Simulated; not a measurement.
# Collinear magnetic orders of VCl2O, part 2 of 2

Aim: find out whether VCl2O carries moments, and which collinear order costs least.

Plane-wave spin-polarised DFT; first run at PBEsol with U = 3.2 eV on V d; each input names its own settings.

So far, largest site moment (μB): step 2 (run 1 (ferro +)) 0.874; step 3 (start 2: antiferro q=(0,0,1/2) +−) 0.825.

### Step 4. Order 3, typed as antiferro q=(0,1/2,1/2) +− (continued)

Level of this step: PBEsol with U = 3.2 eV on V d; plane-wave spin-polarised DFT, collinear, PAW, self-consistent single point; PAW set soft_1.

Site moment by atom:

```csv
atom,site moment (μB)
V1,0.840
V2,-0.840
Cl3,0.009
Cl4,-0.009
Cl5,0.009
Cl6,-0.009
O7,0.000
O8,0.000
```

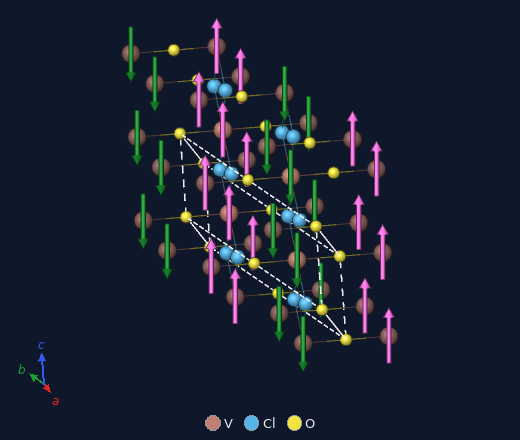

Site moment as arrows, the longest 0.840 μB. Up and down stand for the sign. Arrows give size and sign along the axis of quantisation, drawn up and down the page. The two directions have two colours. 1×1×2 cells are drawn. Some periodic images of atoms are drawn too.

The run ends antiferromagnetic, with moments up to 0.840 μB, 1.76 meV an atom above the first run in free energy.

### Step 5. Order 4, typed as antiferro q=(0,1/2,0) +−

A self-consistent run from these starting moments shows which magnetic state they lead to.

To compare like with like, the orbital state of the lowest run so far is carried over.

The cell is doubled to 8 atoms to hold this order.

This run holds the same structure in another cell (c 3.518 → 7.017 Å, α 75.5 → 151.0°, β 104.5 → 149.9°).

Contents of input.yaml:

```yaml
crystal:
  lattice:
    - [-1.758944, 1.82108, 6.544549]
    - [3.517888, -3.64216, 13.089098]
    - [1.758944, 1.82108, -6.544549]
  atoms:
    - { symbol: V, position: [0.5, 0.0, 0.5], spin: 2.0 }
    - { symbol: V, position: [0.5, 0.5, 0.5], spin: -2.0 }
    - { symbol: Cl, position: [0.627182, 0.313591, 0.0] }
    - { symbol: Cl, position: [0.627182, 0.813591, 0.0] }
    - { symbol: Cl, position: [0.372818, 0.186409, 0.0] }
    - { symbol: Cl, position: [0.372818, 0.686409, 0.0] }
    - { symbol: O, position: [0.0, 0.0, 0.0] }
    - { symbol: O, position: [0.0, 0.5, 0.0] }
magnetization:
  spin_polarized: true
kpoints:
  mp_grid: { grid: [10, 5, 10] }
hamiltonian:
  xc: pbesol
  hubbard:
    occupation_matrices:
      a0_more:
        matrix:
          - [0.8406, 0.0, 0.0, -0.2701, 0.0]
          - [0.0, 0.3133, 0.0, 0.0, 0.0]
          - [0.0, 0.0, 0.2848, 0.0, 0.0]
          - [-0.2701, 0.0, 0.0, 0.5135, 0.0]
          - [0.0, 0.0, 0.0, 0.0, 0.2921]
      a0_less:
        matrix:
          - [0.1111, 0.0, 0.0, 0.104, 0.0]
          - [0.0, 0.2572, 0.0, 0.0, 0.0]
          - [0.0, 0.0, 0.1868, 0.0, 0.0]
          - [0.104, 0.0, 0.0, 0.2478, 0.0]
          - [0.0, 0.0, 0.0, 0.0, 0.1908]
    sites:
      - { site: 0, l: d, u_eff: 3.2, starting_ns: [{ spin: up, occupation_matrix: a0_more }, { spin: down, occupation_matrix: a0_less }] }
      - { site: 1, l: d, u_eff: 3.2, starting_ns: [{ spin: up, occupation_matrix: a0_less }, { spin: down, occupation_matrix: a0_more }] }
    projectors: ortho-atomic
  pseudopotentials: { kind: paw, paw: { folder: soft_1 }, xc_functional: pbe }
scf:
  occupations: { method: fermi_dirac, width: 0.05 }
  lower_state_search: "off"
checkpoint:
  write: ground.run
  compress: false
  write_wavefunctions: false
  write_every: 100000
```

On the command line:

```bash
$ dft run input.yaml --threads 4 --pin off --max-ram 8192MiB --backend cpu --events-out ev --progress --plain --runs-dir out
```

Numbers of over 12 decimals in the logs are rounded to 6 here.

Output:

```text
[...]
Crystal: 8 atoms, lattice volume = 167.707 Å³
Basis set: ecut = 420 eV, 3269 PW (Γ), FFT grids on a1+a3, a2+2a3, a3
Bands: 43, of which v1, the nominal top of the filled ones, is band 33 counted from 1 (32 counted from 0)
Symmetry: 4 space group operations
[...]
k-points: 141 of 500
[...]
Starting moments: Σ|m| = 4 μB on 2 of 8 sites
[...]
Free energy (F): -11137.718135 eV
[...]
Internal energy: -11137.718134 eV  (E = F + TS)
E sigma→0 (E₀):  -11137.718134 eV
Entropy (-TS):   -0.000001 eV (-0.000 meV/atom)
Fermi energy:    3.141935 eV
[...]
--- Specified on-site occupations, and those of the state reported ---
  electrons in the specified blocks: 6.4760 specified, 6.4763 found
[...]
Occupation matrices written to <dir>
[key lines of the parts left out:]
SCF converged after 15 iterations
Magnetization: 0.0000 μB (33.0000 up, 33.0000 down)
```

Run time: 40 s. Hardware: 4 threads of Arm Neoverse N1, shared host; peak memory 1.6 GiB; 2.6 min of CPU time.

The run ends antiferromagnetic, with moments up to 0.852 μB, 0.680 meV an atom above the first run in free energy.

### Step 6. Energies of the orders

Lowest of the starts tried; no proof of the ground state. Ranking, by row:

```csv
typed order,final state,order kept,energy over the lowest (meV an atom),energy (meV a magnetic atom),largest moment (μB),net moment (μB a cell),atoms
ferro +,ferromagnetic,yes,0,0,0.874,1,4
"antiferro q=(0,1/2,0) +-",antiferromagnetic,yes,0.68,2.72,0.852,0,8
"antiferro q=(0,1/2,1/2) +-",antiferromagnetic,yes,1.763,7.053,0.84,0,8
"antiferro q=(0,0,1/2) +-",antiferromagnetic,yes,1.874,7.496,0.825,0,8
```

### Step 7. Check by the couplings

Couplings from a run on the lowest state (constrained moments), the nearest shells, then any above a tenth of the largest J:

```csv
pair,distance (Å),mean J (meV),range within the shell (meV)
V–V,3.52,0.593,0
V–V,3.64,1.60,0
V–V,5.06,0.137,0
V–V,7.02,0.00243,0
V–V,7.04,-0.300,0
V–V,7.28,0.184,0
V–V,7.92,4.9e-4,0
V–V,8.09,-0.00492,0
```

With E = −Σ J e·e over ordered pairs, summed pair by pair out to 11.35 Å, the orders cost (meV a magnetic atom):

```csv
typed order,self-consistent,from the couplings
ferro +,0.0,0.0
"antiferro q=(0,1/2,0) +-",2.7,3.5
"antiferro q=(0,1/2,1/2) +-",7.1,7.6
"antiferro q=(0,0,1/2) +-",7.5,8.8
```

### Step 8. What came out

| Item | Value |
| --- | --- |
| lowest state found | ferromagnetic (typed ferro +) |
| largest site moment in that state | 0.874 μB |
| net moment a cell in that state | 1 μB |
| next state | antiferromagnetic, 2.72 meV a magnetic atom higher |

What this shows: Of the runs that finished, the ferromagnetic state from the start «ferro +» lies lowest, with moments up to 0.874 μB, 2.7 meV a magnetic atom below the next, an antiferromagnetic state. The moments on V change by no more than 6 % between the orders, so they keep their size. A coupling run on the lowest state with moments reads a negative rotation (-0.083 meV a cell at q = (0.00, 0.10, 0.00) of its cell, a point of a coarse mesh), so another order, collinear or not, may lie lower; for orders in the ranking the self-consistent energies outweigh this reading. The couplings rank the orders as the self-consistent runs do; the largest miss is 1.35 meV, on an order at 7.50 meV.

To bear in mind: Only 4 distinct end states were reached, which is no proof of the ground state: further patterns and wavevectors are not in the ranking. The cell is a computed entry of a database, at its computed volume; whether it is the phase that this substance takes at low temperature was not checked, so the results belong to this structure alone.

[Logs and program files are shortened in this print: banners, set-up blocks, solver, clock and traceback lines can be left out without a mark of their own.]

[Logs are printed without paths, hosts, clocks, repeated set-up lines and the standing remarks that a program may print on its own settings, such as how far it seeks lower states.]

[Hosts, paths, dates, database ids (printed as entryN), source tags and the programs' standing remarks are cut or masked in the printed files.]

[Where a cell is said to come from a database of computed structures, the database is the Materials Project.]
